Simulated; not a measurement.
# Si2B2H8: a few dozen steps of dynamics

Aim: follow Si2B2H8 for 30 steps with a Langevin thermostat (1000 K) and see how far bonds stretch and how energy moves between motion and potential.

Computed with an electronic-structure code, Gaussian basis. Level: revPBE/def2-SVP.

1 further run of the same task is left out (it didn't finish).

## (1) Structure used throughout

The structure was relaxed beforehand with PBE0-D4 in a triple-zeta def2 set.

SMILES `B[SiH](B)[SiH3]`, 12 atoms, charge 0, spin multiplicity 1.

Atoms are counted from 1 here; the program's logs count them from 0.

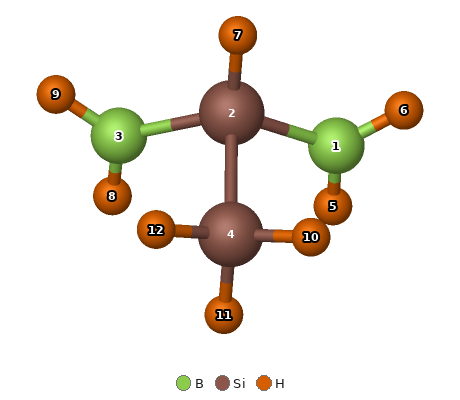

The structure; boron green, silicon brown, hydrogen orange; atoms are numbered from 1 in the order of the file.

## (2) The run

Contents of in.yaml:

```yaml
crystal:
  periodic: [false, false, false]
  atoms:
    - {symbol: B, position_ang: [-1.083686, 1.678804, -0.261340]}
    - {symbol: Si, position_ang: [0.313748, 0.587020, 0.620085]}
    - {symbol: B, position_ang: [-0.287829, -0.882246, 1.803811]}
    - {symbol: Si, position_ang: [0.800913, -0.774989, -1.261794]}
    - {symbol: H, position_ang: [-2.128140, 1.164865, -0.534881]}
    - {symbol: H, position_ang: [-0.899773, 2.812291, -0.591919]}
    - {symbol: H, position_ang: [1.581238, 1.278131, 0.988394]}
    - {symbol: H, position_ang: [-1.321298, -1.431643, 1.559013]}
    - {symbol: H, position_ang: [0.373191, -1.285987, 2.713704]}
    - {symbol: H, position_ang: [1.280643, 0.064399, -2.392263]}
    - {symbol: H, position_ang: [-0.418143, -1.509515, -1.686540]}
    - {symbol: H, position_ang: [1.866034, -1.756229, -0.922268]}
basis:
  gaussian: {orbitals: def2-SVP}
hamiltonian: {xc: {name: revPBE}}
md: {timestep: 1 fs, n_steps: 30, ensemble: nvt_langevin, temperature: 1000, initial_velocities: maxwell_boltzmann, friction: 0.01, seed: 682}
```

Launch:

```bash
$ dft run in.yaml --threads 2 --pin off --events-out ev --progress --plain --max-ram 4352MiB
```

Standard output:

```text
Functional definition: revPBE
  name "revPBE"
  cite "Zhang & Yang, Phys. Rev. Lett. 80, 890 (1998) doi:10.1103/PhysRevLett.80.890"
  cite "Perdew, Burke & Ernzerhof, Phys. Rev. Lett. 77, 3865 (1996) doi:10.1103/PhysRevLett.77.3865"
  parameter kappa = 1.245
  parameter beta = 0.06672455060314922
  exchange = pbe_x(kappa = kappa, mu = beta*pi^2/3)
  correlation = pbe_c(beta = beta)
1164 factors; their error is unknown
mean field evaluation 1: about -17223.4744 eV, gradient 2.5e1 eV
mean field evaluation 2: about -17223.7812 eV, gradient 2.4e1 eV
mean field evaluation 4: about -17226.2018 eV, gradient 1.8e0 eV
mean field evaluation 8: about -17226.2156 eV, gradient 1.4e-2 eV
mean field evaluation 16: about -17226.1381 eV, gradient 5.8e-5 eV
mean field -17226.13810359 eV, -633.0488990113 hartree, gradient 5.8e-5 eV, S^2 0.000000; 0 other end points of the search recorded, 0 dependent functions left out
the calculation of the forces begins
reference -17226.13815556 eV, -633.0489009210 hartree; 23, 23 occupied and 81, 81 virtual orbitals, 1164 factors
md step     0: t =     0.00 fs  T =   916.7 K  F+E_penalty+E_count = -17226.13810359 eV  E_kin = 1.421860 eV  (26 SCF iters)
these checks for a lower state are left out or cut short: starts, cluster_reference, orbital_swaps, neighbouring_geometries, increment
1164 factors; their error is unknown
mean field -17226.05197133 eV, -633.0457337088 hartree, gradient 1.1e-5 eV, S^2 0.000000; 0 other end points of the search recorded, 0 dependent functions left out
the calculation of the forces begins
reference -17226.05202342 eV, -633.0457356231 hartree; 23, 23 occupied and 81, 81 virtual orbitals, 1164 factors
md step     1: t =     1.00 fs  T =   815.3 K  F+E_penalty+E_count = -17226.05197133 eV  E_kin = 1.264687 eV  (28 SCF iters)
these checks for a lower state are left out or cut short: starts, cluster_reference, orbital_swaps, neighbouring_geometries, increment
1164 factors; their error is unknown
mean field -17225.80289829 eV, -633.0365804438 hartree, gradient 1.3e-5 eV, S^2 0.000000; 0 other end points of the search recorded, 0 dependent functions left out
the calculation of the forces begins
reference -17225.80295061 eV, -633.0365823663 hartree; 23, 23 occupied and 81, 81 virtual orbitals, 1164 factors
md step     2: t =     2.00 fs  T =   722.5 K  F+E_penalty+E_count = -17225.80289829 eV  E_kin = 1.120641 eV  (28 SCF iters)
[... from here on, the SCF cycles and remarks between the steps are left out ...]
md step     3: t =     3.00 fs  T =   575.8 K  F+E_penalty+E_count = -17225.54618699 eV  E_kin = 0.893182 eV  (28 SCF iters)
md step     4: t =     4.00 fs  T =   529.6 K  F+E_penalty+E_count = -17225.39762662 eV  E_kin = 0.821538 eV  (29 SCF iters)
md step     5: t =     5.00 fs  T =   588.8 K  F+E_penalty+E_count = -17225.38647027 eV  E_kin = 0.913344 eV  (29 SCF iters)
md step     6: t =     6.00 fs  T =   661.7 K  F+E_penalty+E_count = -17225.48662463 eV  E_kin = 1.026354 eV  (30 SCF iters)
md step     7: t =     7.00 fs  T =   744.3 K  F+E_penalty+E_count = -17225.60456591 eV  E_kin = 1.154493 eV  (29 SCF iters)
md step     8: t =     8.00 fs  T =   805.5 K  F+E_penalty+E_count = -17225.66318264 eV  E_kin = 1.249412 eV  (29 SCF iters)
md step     9: t =     9.00 fs  T =   812.4 K  F+E_penalty+E_count = -17225.58691352 eV  E_kin = 1.260103 eV  (28 SCF iters)
md step    10: t =    10.00 fs  T =   665.9 K  F+E_penalty+E_count = -17225.34884842 eV  E_kin = 1.032923 eV  (28 SCF iters)
md step    11: t =    11.00 fs  T =   500.1 K  F+E_penalty+E_count = -17225.09497753 eV  E_kin = 0.775787 eV  (28 SCF iters)
md step    12: t =    12.00 fs  T =   484.0 K  F+E_penalty+E_count = -17225.05517163 eV  E_kin = 0.750681 eV  (29 SCF iters)
md step    13: t =    13.00 fs  T =   596.6 K  F+E_penalty+E_count = -17225.26062086 eV  E_kin = 0.925434 eV  (28 SCF iters)
md step    14: t =    14.00 fs  T =   781.5 K  F+E_penalty+E_count = -17225.50007677 eV  E_kin = 1.212124 eV  (29 SCF iters)
md step    15: t =    15.00 fs  T =   859.3 K  F+E_penalty+E_count = -17225.59448899 eV  E_kin = 1.332922 eV  (28 SCF iters)
md step    16: t =    16.00 fs  T =   810.8 K  F+E_penalty+E_count = -17225.50273649 eV  E_kin = 1.257660 eV  (28 SCF iters)
md step    17: t =    17.00 fs  T =   653.9 K  F+E_penalty+E_count = -17225.28063989 eV  E_kin = 1.014302 eV  (30 SCF iters)
md step    18: t =    18.00 fs  T =   490.0 K  F+E_penalty+E_count = -17225.05546791 eV  E_kin = 0.760110 eV  (27 SCF iters)
md step    19: t =    19.00 fs  T =   400.7 K  F+E_penalty+E_count = -17224.95444948 eV  E_kin = 0.621511 eV  (28 SCF iters)
md step    20: t =    20.00 fs  T =   457.3 K  F+E_penalty+E_count = -17225.03934639 eV  E_kin = 0.709338 eV  (29 SCF iters)
md step    21: t =    21.00 fs  T =   588.6 K  F+E_penalty+E_count = -17225.26440794 eV  E_kin = 0.913051 eV  (28 SCF iters)
md step    22: t =    22.00 fs  T =   738.9 K  F+E_penalty+E_count = -17225.50874056 eV  E_kin = 1.146072 eV  (28 SCF iters)
md step    23: t =    23.00 fs  T =   828.1 K  F+E_penalty+E_count = -17225.63245392 eV  E_kin = 1.284463 eV  (28 SCF iters)
md step    24: t =    24.00 fs  T =   781.6 K  F+E_penalty+E_count = -17225.55429874 eV  E_kin = 1.212283 eV  (28 SCF iters)
md step    25: t =    25.00 fs  T =   623.7 K  F+E_penalty+E_count = -17225.32436997 eV  E_kin = 0.967412 eV  (28 SCF iters)
md step    26: t =    26.00 fs  T =   496.1 K  F+E_penalty+E_count = -17225.11019752 eV  E_kin = 0.769475 eV  (29 SCF iters)
md step    27: t =    27.00 fs  T =   497.3 K  F+E_penalty+E_count = -17225.08408946 eV  E_kin = 0.771296 eV  (29 SCF iters)
md step    28: t =    28.00 fs  T =   555.1 K  F+E_penalty+E_count = -17225.23922669 eV  E_kin = 0.861077 eV  (29 SCF iters)
md step    29: t =    29.00 fs  T =   685.4 K  F+E_penalty+E_count = -17225.42839702 eV  E_kin = 1.063090 eV  (29 SCF iters)
these checks for a lower state are left out or cut short: starts, cluster_reference, orbital_swaps, neighbouring_geometries, increment
1164 factors; their error is unknown
mean field -17225.51475126 eV, -633.0259912356 hartree, gradient 1.4e-5 eV, S^2 0.000000; 0 other end points of the search recorded, 0 dependent functions left out
the calculation of the forces begins
reference -17225.51480485 eV, -633.0259932048 hartree; 23, 23 occupied and 81, 81 virtual orbitals, 1164 factors
1164 factors; their error is unknown
mean field evaluation 256: about -17225.5955 eV, gradient 3.5e-2 eV
mean field -17225.51475126 eV, -633.0259912356 hartree, gradient 1.4e-5 eV, S^2 0.000000; 1 other end points of the search recorded, 0 dependent functions left out
the calculation of the forces begins
reference -17225.51480485 eV, -633.0259932048 hartree; 23, 23 occupied and 81, 81 virtual orbitals, 1164 factors
md step    30: t =    30.00 fs  T =   709.0 K  F+E_penalty+E_count = -17225.51475126 eV  E_kin = 1.099701 eV  (27 SCF iters)
Total energy: -17225.51480485 eV, -633.0259932048 hartree
Atom 0 at    -1.007785     1.891953    -0.251213 Å, force     0.202930     0.848470     0.504168 eV/Å
Atom 1 at     0.257837     0.523751     0.664743 Å, force    -1.351820    -1.447774    -0.802218 eV/Å
Atom 2 at    -0.151023    -1.021559     1.958850 Å, force    -0.064543    -0.341476    -0.375407 eV/Å
Atom 3 at     0.693783    -0.865865    -1.368160 Å, force    -1.464390     0.803595    -0.216129 eV/Å
Atom 4 at    -1.762339     1.677396    -1.253708 Å, force     0.628559     0.135230     1.028538 eV/Å
Atom 5 at    -0.868238     3.066569     0.257317 Å, force    -0.365478    -0.988584    -0.798332 eV/Å
Atom 6 at     1.618728     0.970271     0.936161 Å, force     0.841433     0.571883     0.166029 eV/Å
Atom 7 at    -1.228188    -1.416371     2.397671 Å, force     0.030875     0.375627    -0.205120 eV/Å
Atom 8 at     0.764063    -1.819325     2.193571 Å, force     0.010680     0.529010     0.004924 eV/Å
Atom 9 at     1.395521     0.205762    -2.203507 Å, force    -0.024498    -0.471471    -0.028838 eV/Å
Atom 10 at    -0.611075    -1.354871    -2.136693 Å, force     0.868013     0.533955     0.618824 eV/Å
Atom 11 at     1.468545    -2.086391    -1.161576 Å, force     0.688238    -0.548464     0.103562 eV/Å
Dipole moment:    -0.008437     0.083704     0.041955 e Å
```

Run time: 39 s. Hardware: 2 threads of Intel Xeon Platinum 8488C, shared host.

## (3) Frames and traces

One row in 2; energies are counted from the first frame:

```
time (fs)  T (K)  potential (meV)  Si4–H12 (Å)
      0.0    917              0.0        1.487
      2.0    722            335.2        1.605
      4.0    530            740.5        1.656
      6.0    662            651.5        1.626
      8.0    805            474.9        1.523
     10.0    666            789.3        1.399
     12.0    484           1082.9        1.362
     14.0    781            638.0        1.451
     16.0    811            635.4        1.589
     18.0    490           1082.6        1.683
     20.0    457           1098.8        1.703
     22.0    739            629.4        1.632
     24.0    782            583.8        1.493
     26.0    496           1027.9        1.362
     28.0    555            898.9        1.353
     30.0    709            623.4        1.460
```

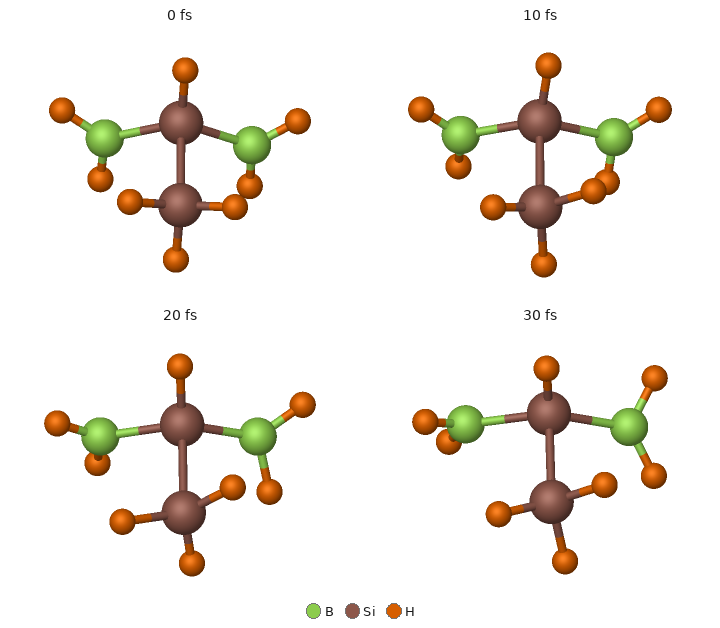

Four frames; sticks are those of the first frame.

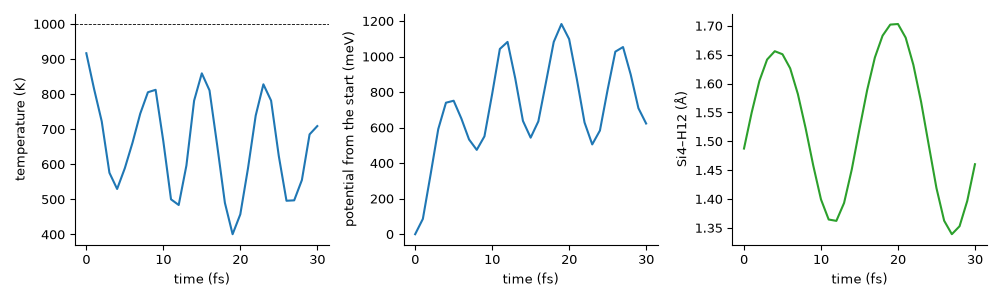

Temperature (the set value dashed), potential energy and the bond that swings most.

Positions (Å) and forces (eV/Å) at 30.0 fs:

```xyz
12

B    -1.008    1.892   -0.251    0.203    0.848    0.504
Si    0.258    0.524    0.665   -1.352   -1.448   -0.802
B    -0.151   -1.022    1.959   -0.065   -0.341   -0.375
Si    0.694   -0.866   -1.368   -1.464    0.804   -0.216
H    -1.762    1.677   -1.254    0.629    0.135    1.029
H    -0.868    3.067    0.257   -0.365   -0.989   -0.798
H     1.619    0.970    0.936    0.841    0.572    0.166
H    -1.228   -1.416    2.398    0.031    0.376   -0.205
H     0.764   -1.819    2.194    0.011    0.529    0.005
H     1.396    0.206   -2.204   -0.024   -0.471   -0.029
H    -0.611   -1.355   -2.137    0.868    0.534    0.619
H     1.469   -2.086   -1.162    0.688   -0.548    0.104
```

## (4) Summary of results

| quantity | value |
| --- | --- |
| length | 30 steps of 1.0 fs |
| temperature, first and last frame | 917, 709 K |
| temperature, second half | mean 636 K, from 401 to 859 K |
| swing of the potential | 1184 meV |
| range of Si4–H12 | 1.339 to 1.703 Å |

**Reading.** The temperature starts at 917 K and ranges from 401 to 917 K; in so small a system it swings widely. Si4–H12 swings most, by 0.36 Å; no bond breaks. A run of 30 fs gives no averages.
